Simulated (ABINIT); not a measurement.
Hubbard response calculation, with input and output: AlCo (part 1 of 3)

- system: AlCo (4 atoms in the cell)
- method: Kohn-Sham DFT of a periodic cell, LDA-Teter, DFT+U, JTH PAW LDA v2.0, spin-polarised (ABINIT 10.8.3)

The structure derives from a Materials Project entry.

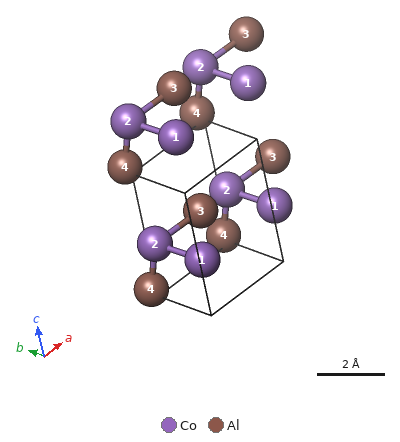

The structure as given in the input (ball-and-stick view of the cell of the calculation, set on other vectors, repeated 2 × 1 × 2, seen slightly off an axis; atoms are numbered from 1 in the order of the input). An atom can appear more than once, as a periodic image.

## Input file
```
# Datasets
ndtset 2

# Pseudopotentials
pp_dirpath "./"
pseudos "Co.LDA_PW-JTH.xml, Al.LDA_PW-JTH.xml"

# Structure
acell 7.5347883001 7.5347883001 7.5347883001
rprim
    -0.7071067812     0.0000000000    -0.7071067812
     0.0000000000    -0.7071067812    -0.7071067812
    -0.7071067812    -0.7071067812     0.0000000000
ntypat 2
znucl 27 13
natom 4
typat 1 1 2 2
chkprim 0
chksymtnons 0
tolsym 1.0e-6
xred
   0.2653847900   0.2119575100   0.3298179800
   0.7038456400   0.8641274800   0.5105460600
   0.5153847900   0.4619575100   0.5798179800
   0.0153847900   0.9619575100   0.0798179800

# Plane-wave basis
ecut 11.0
pawecutdg 22.0
pawovlp -1

# k points
kptopt 2
ngkpt 4 4 4
nshiftk 1
shiftk 0.0 0.0 0.0

# Exchange and correlation
ixc 1

# Bands and occupations
nband 25
occopt 6
tsmear 0.2 eV

# Spin
nsppol 2
spinat
     0.0000000000     0.0000000000     2.0000000000
     0.0000000000     0.0000000000    -2.0000000000
     0.0000000000     0.0000000000     0.0000000000
     0.0000000000     0.0000000000     0.0000000000
nsym 1

# DFT+U
usepawu 1
lpawu 2 -1
upawu 4.0 0.0 eV
jpawu 0.0 0.0 eV
dmatpuopt 3

# SCF cycle
nstep 120
diemixmag 1.0
tolvrs 1.0e-9

# Output
prteig 0
prtebands 0
prtden 0
prtwf 0

# Linear response
irdwfk 1
macro_uj 1
pawujat 1
pawujv1 -0.1 eV
pawujv2 0.1 eV
```

## File gs.abi
```
# Pseudopotentials
pp_dirpath "./"
pseudos "Co.LDA_PW-JTH.xml, Al.LDA_PW-JTH.xml"

# Structure
acell 7.5347883001 7.5347883001 7.5347883001
rprim
    -0.7071067812     0.0000000000    -0.7071067812
     0.0000000000    -0.7071067812    -0.7071067812
    -0.7071067812    -0.7071067812     0.0000000000
ntypat 2
znucl 27 13
natom 4
typat 1 1 2 2
chkprim 0
chksymtnons 0
tolsym 1.0e-6
xred
   0.2653847900   0.2119575100   0.3298179800
   0.7038456400   0.8641274800   0.5105460600
   0.5153847900   0.4619575100   0.5798179800
   0.0153847900   0.9619575100   0.0798179800

# Plane-wave basis
ecut 11.0
pawecutdg 22.0
pawovlp -1

# k points
kptopt 2
ngkpt 4 4 4
nshiftk 1
shiftk 0.0 0.0 0.0

# Exchange and correlation
ixc 1

# Bands and occupations
nband 25
occopt 6
tsmear 0.2 eV

# Spin
nsppol 2
spinat
     0.0000000000     0.0000000000     2.0000000000
     0.0000000000     0.0000000000    -2.0000000000
     0.0000000000     0.0000000000     0.0000000000
     0.0000000000     0.0000000000     0.0000000000
nsym 1

# DFT+U
usepawu 1
lpawu 2 -1
upawu 4.0 0.0 eV
jpawu 0.0 0.0 eV
dmatpuopt 3

# SCF cycle
nstep 120
diemixmag 1.0
tolvrs 1.0e-9

# Output
prteig 0
prtebands 0
prtden 0
```

Machine: 1 thread of Intel Xeon (Sapphire Rapids), 32 GiB of memory available, shared host.

Launch command:
```bash
abinit gs.abi > log 2>&1
ln -s gso_WFK runi_DS1_WFK
ln -s gso_WFK runi_DS2_WFK
abinit run.abi > log 2>&1
lruj runo_DS1_LRUJ.nc runo_DS2_LRUJ.nc > lruj.log 2>&1
```

## Output
```
.Version 10.8.3 of ABINIT
 DATASET    1 : space group P1 (#  1); Bravais aP (primitive triclinic)
================================================================================
 Values of the parameters that define the memory need for DATASET  1.
     intxc =       0    ionmov =       0      iscf =      17    lmnmax =      18
     lnmax =       6     mgfft =      24  mpssoang =       3    mqgrid =    3001
     natom =       4  nloc_mem =       2    nspden =       2   nspinor =       1
    nsppol =       2      nsym =       1    n1xccc =       1    ntypat =       2
    occopt =       6   xclevel =       1
       mpw =         531          nfft =       13824          nkpt =          36
 PAW method is used; the additional fine FFT grid is defined by:
   mgfftf=        32    nfftf =     32768
================================================================================
================================================================================

 DATASET    2 : space group P1 (#  1); Bravais aP (primitive triclinic)
================================================================================
 Values of the parameters that define the memory need for DATASET  2.
     intxc =       0    ionmov =       0      iscf =      17    lmnmax =      18
     lnmax =       6     mgfft =      24  mpssoang =       3    mqgrid =    3001
     natom =       4  nloc_mem =       2    nspden =       2   nspinor =       1
    nsppol =       2      nsym =       1    n1xccc =       1    ntypat =       2
    occopt =       6   xclevel =       1
       mpw =         531          nfft =       13824          nkpt =          36
 PAW method is used; the additional fine FFT grid is defined by:
   mgfftf=        32    nfftf =     32768
================================================================================
================================================================================

--------------------------------------------------------------------------------
------------- Echo of variables that govern the present computation ------------
--------------------------------------------------------------------------------
 -outvars: echo values of preprocessed input variables --------
            acell      7.5347883001E+00  7.5347883001E+00  7.5347883001E+00 Bohr
              amu      5.89332000E+01  2.69815390E+01
         atvshift1      -0.00367   -0.00367   -0.00367   -0.00367   -0.00367
                        -0.00367   -0.00367   -0.00367   -0.00367   -0.00367
                         0.00000    0.00000    0.00000    0.00000    0.00000
                         0.00000    0.00000    0.00000    0.00000    0.00000
                         0.00000    0.00000    0.00000    0.00000    0.00000
                         0.00000    0.00000    0.00000    0.00000    0.00000
                         0.00000    0.00000    0.00000    0.00000    0.00000
                         0.00000    0.00000    0.00000    0.00000    0.00000
         atvshift2       0.00367    0.00367    0.00367    0.00367    0.00367
                         0.00367    0.00367    0.00367    0.00367    0.00367
                         0.00000    0.00000    0.00000    0.00000    0.00000
                         0.00000    0.00000    0.00000    0.00000    0.00000
                         0.00000    0.00000    0.00000    0.00000    0.00000
                         0.00000    0.00000    0.00000    0.00000    0.00000
                         0.00000    0.00000    0.00000    0.00000    0.00000
                         0.00000    0.00000    0.00000    0.00000    0.00000
          chkprim           0
      chksymtnons           0
           diemix      4.50000000E-01
        diemixmag      1.00000000E+00
        dmatpuopt           3
             ecut      1.10000000E+01 Hartree
           irdwfk           1
           jdtset        1    2
           kptopt           2
         kptrlatt        4    0    0      0    4    0      0    0    4
          kptrlen      3.01391532E+01
            lpawu           2      -1
         macro_uj        1
            natom           4
            nband          25
        natvshift        5
           ndtset           2
            ngfft          24      24      24
          ngfftdg          32      32      32
             nkpt          36
           nspden           2
           nsppol           2
            nstep         120
             nsym           1
           ntypat           2
           occopt           6
        pawecutdg      2.20000000E+01 Hartree
          pawovlp     -1.0000000000E+00
           pawujv1    -3.6749322176E-03 Hartree
           pawujv2     3.6749322176E-03 Hartree
           prtden           0
        prtebands           0
           prteig           0
            prtwf           0
            rprim     -7.0710678120E-01  0.0000000000E+00 -7.0710678120E-01
                       0.0000000000E+00 -7.0710678120E-01 -7.0710678120E-01
                      -7.0710678120E-01 -7.0710678120E-01  0.0000000000E+00
          spgroup           1
           spinat      0.0000000000E+00  0.0000000000E+00  2.0000000000E+00
                       0.0000000000E+00  0.0000000000E+00 -2.0000000000E+00
                       0.0000000000E+00  0.0000000000E+00  0.0000000000E+00
                       0.0000000000E+00  0.0000000000E+00  0.0000000000E+00
           tolsym      1.00000000E-06
           tolvrs      1.00000000E-09
           tsmear      7.34986444E-03 Hartree
            typat      1  1  2  2
            upawu      1.46997289E-01  0.00000000E+00 Hartree
          usepawu           1
           useylm           1
           xangst     -1.6781165992E+00 -1.5274835546E+00 -1.3458204120E+00
                      -3.4238598549E+00 -3.8757589888E+00 -4.4207484448E+00
                      -3.0878182033E+00 -2.9371851587E+00 -2.7555220161E+00
                      -2.6841499516E-01 -2.9371851587E+00 -2.7555220161E+00
            xcart     -3.1711807799E+00 -2.8865255800E+00 -2.5432319933E+00
                      -6.4701574193E+00 -7.3241230189E+00 -8.3540038322E+00
                      -5.8351307309E+00 -5.5504755310E+00 -5.2071819443E+00
                      -5.0723082894E-01 -5.5504755310E+00 -5.2071819443E+00
             xred      2.6538479000E-01  2.1195751000E-01  3.2981798000E-01
                       7.0384564000E-01  8.6412748000E-01  5.1054606000E-01
                       5.1538479000E-01  4.6195751000E-01  5.7981798000E-01
                       1.5384790000E-02  9.6195751000E-01  7.9817980000E-02
            znucl       27.00000   13.00000

================================================================================

 chkinp: Checking input parameters for consistency, jdtset=   1.

 chkinp: Checking input parameters for consistency, jdtset=   2.

================================================================================
== DATASET  1 ==================================================================

--- !DatasetInfo
iteration_state: {dtset: 1, }
dimensions: {natom: 4, nkpt: 36, mband: 25, nsppol: 2, nspinor: 1, nspden: 2, mpw: 531, }
cutoff_energies: {ecut:  11.0, pawecutdg:  22.0, }
electrons: {nelect:   4.00000000E+01, charge:   0.00000000E+00, occopt:   6.00000000E+00, tsmear:   7.34986444E-03, }
meta: {optdriver: 0, ionmov: 0, optcell: 0, iscf: 17, paral_kgb: 0, }
...

 Exchange-correlation functional for the present dataset will be:
  LDA: new Teter (4/93) with spin-polarized option - ixc=1
  S. Goedecker, M. Teter, J. Huetter, PRB 54, 1703 (1996)

 Real(R)+Recip(G) space primitive vectors, cartesian coordinates (Bohr,Bohr^-1):
 R(1)= -5.3278999  0.0000000 -5.3278999  G(1)= -0.0938456  0.0938456 -0.0938456
 R(2)=  0.0000000 -5.3278999 -5.3278999  G(2)=  0.0938456 -0.0938456 -0.0938456
 R(3)= -5.3278999 -5.3278999  0.0000000  G(3)= -0.0938456 -0.0938456  0.0938456
 Unit cell volume ucvol=  3.0248105E+02 bohr^3
 Angles (23,13,12)=  6.00000000E+01  6.00000000E+01  6.00000000E+01 degrees

 Coarse grid specifications (used for wave-functions):

 getcut: wavevector=  0.0000  0.0000  0.0000  ngfft=  24  24  24
         ecut(hartree)=     11.000   => boxcut(ratio)=   2.13343

 Fine grid specifications (used for densities):

 getcut: wavevector=  0.0000  0.0000  0.0000  ngfft=  32  32  32
         ecut(hartree)=     22.000   => boxcut(ratio)=   2.01142

--- Pseudopotential description ------------------------------------------------
- pspini: atom type   1  psp file is ./Co.LDA_PW-JTH.xml
 Pseudopotential format is: paw10
 basis_size (lnmax)=  6 (lmn_size= 18), orbitals=   0   0   1   1   2   2
 Spheres core radius: rc_sph= 2.10903434
 Shapefunction is SIN type: shapef(r)=[sin(pi*r/rshp)/(pi*r/rshp)]**2
 Radius for shape functions =  1.60384542
 Compensation charge density is not taken into account in XC energy/potential

- pspini: atom type   2  psp file is ./Al.LDA_PW-JTH.xml
 Pseudopotential format is: paw10
 basis_size (lnmax)=  4 (lmn_size=  8), orbitals=   0   0   1   1
 Spheres core radius: rc_sph= 1.90363307
 Shapefunction is SIN type: shapef(r)=[sin(pi*r/rshp)/(pi*r/rshp)]**2
 Radius for shape functions =  1.60786206
 Compensation charge density is not taken into account in XC energy/potential

   8.00214364E+02                                ecore*ucvol(ha*bohr**3)
--------------------------------------------------------------------------------

-inwffil : will read wavefunctions from disk file runi_DS1_WFK

 ******************************************
 DFT+U Method used: FLL
 ******************************************

================================================================================

--- !BeginCycle
iteration_state: {dtset: 1, }
solver: {iscf: 17, nstep: 120, nline: 4, wfoptalg: 10, }
tolerances: {tolvrs: 1.00E-09, }
...

     iter   Etot(hartree)      deltaE(h)  residm     nres2   difmagsph maxmagsph
 ETOT  1  -296.76191597015    -2.968E+02 1.033E-06 4.044E-02 2.022E-01 2.022E-01
 ETOT  2  -296.76229855167    -3.826E-04 1.408E-05 2.632E-01 8.497E-03 2.107E-01
 ETOT  3  -296.76179818364     5.004E-04 2.849E-04 2.672E-03 7.080E-03 2.036E-01
 ETOT  4  -296.76183959396    -4.141E-05 2.530E-06 4.848E-04 4.022E-05 2.036E-01
 ETOT  5  -296.76183829580     1.298E-06 1.248E-06 1.257E-04 4.298E-04 2.040E-01
 ETOT  6  -296.76183840234    -1.065E-07 2.024E-07 2.208E-05 3.981E-04 2.041E-01
 ETOT  7  -296.76183847172    -6.938E-08 5.243E-08 1.749E-05 2.119E-04 2.039E-01
 ETOT  8  -296.76183856312    -9.140E-08 1.719E-08 6.969E-05 6.350E-04 2.033E-01
 ETOT  9  -296.76183845928     1.038E-07 1.770E-08 2.428E-05 1.679E-04 2.031E-01
 ETOT 10  -296.76183840738     5.190E-08 1.178E-07 3.131E-06 1.908E-03 2.012E-01
 ETOT 11  -296.76183844149    -3.411E-08 9.380E-09 1.219E-05 3.886E-04 2.016E-01
 ETOT 12  -296.76183844882    -7.326E-09 8.508E-09 1.189E-05 1.098E-04 2.015E-01
 ETOT 13  -296.76183844393     4.889E-09 6.080E-09 4.383E-06 2.896E-04 2.012E-01
 ETOT 14  -296.76183843891     5.021E-09 3.544E-09 6.306E-07 4.418E-04 2.008E-01
 ETOT 15  -296.76183843965    -7.415E-10 1.828E-09 1.163E-07 1.975E-04 2.006E-01
 ETOT 16  -296.76183844015    -4.949E-10 1.858E-09 4.437E-08 1.149E-04 2.004E-01
 ETOT 17  -296.76183844061    -4.661E-10 8.708E-10 2.272E-08 4.711E-05 2.004E-01
 ETOT 18  -296.76183844076    -1.439E-10 1.006E-09 1.187E-08 3.271E-05 2.004E-01
 ETOT 19  -296.76183844079    -3.041E-11 4.447E-10 7.938E-09 1.052E-06 2.004E-01
 ETOT 20  -296.76183844076     2.376E-11 4.896E-10 9.999E-09 6.866E-06 2.004E-01
 ETOT 21  -296.76183844090    -1.394E-10 3.992E-10 2.456E-09 4.970E-05 2.003E-01
 ETOT 22  -296.76183844093    -3.149E-11 2.247E-10 1.113E-09 1.241E-05 2.003E-01
 ETOT 23  -296.76183844098    -4.161E-11 7.345E-11 1.740E-09 2.608E-05 2.003E-01
 ETOT 24  -296.76183844100    -2.160E-11 9.109E-11 6.577E-10 2.774E-05 2.003E-01
```

Timing: the ABINIT run behind this (4 atoms in its input) needed 3.3 min of wall time on one thread of Intel Xeon Platinum 8488C (Sapphire Rapids). The machine was shared with other jobs.
